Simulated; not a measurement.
# ScOF: crystal structure

ScOF (space group P2₁/c, No. 14); a = 5.154 Å, b = 5.124 Å, c = 5.213 Å and β = 100.0°. The picture shows the structure after relaxing cell and atoms with PBEsol.

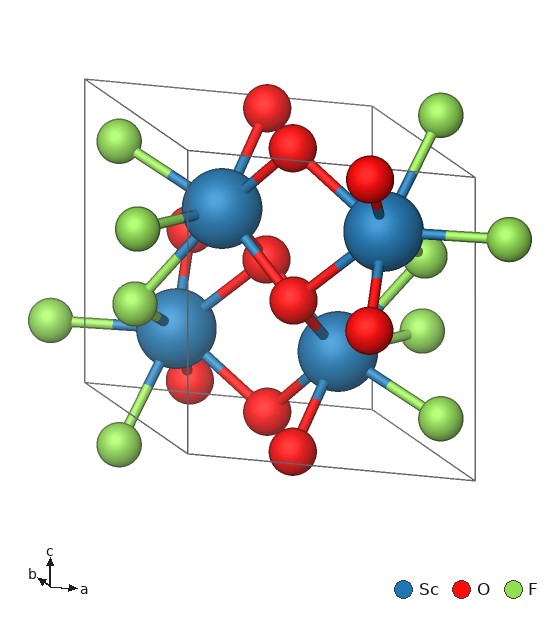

The frame is the conventional cell. Atoms beyond the cell are drawn where they complete the neighbours of those inside.

Around each Sc lie four O and three F, 2.06–2.26 Å away. Each O is bound to four Sc. Each F is bound to three Sc. The bonds link all atoms into one three-dimensional net.

With 4 formula units in a cell of 135.6 Å³ the density is 3.92 g/cm³. Whether ScOF takes this structure at room conditions isn't tested here.

Cost of the run (cell relaxation, PBEsol, ScOF, 12 atoms, k-mesh 6×6×6, cutoff 420 eV): 2.5 min of wall time on 2 threads of Arm Neoverse V1, shared host.
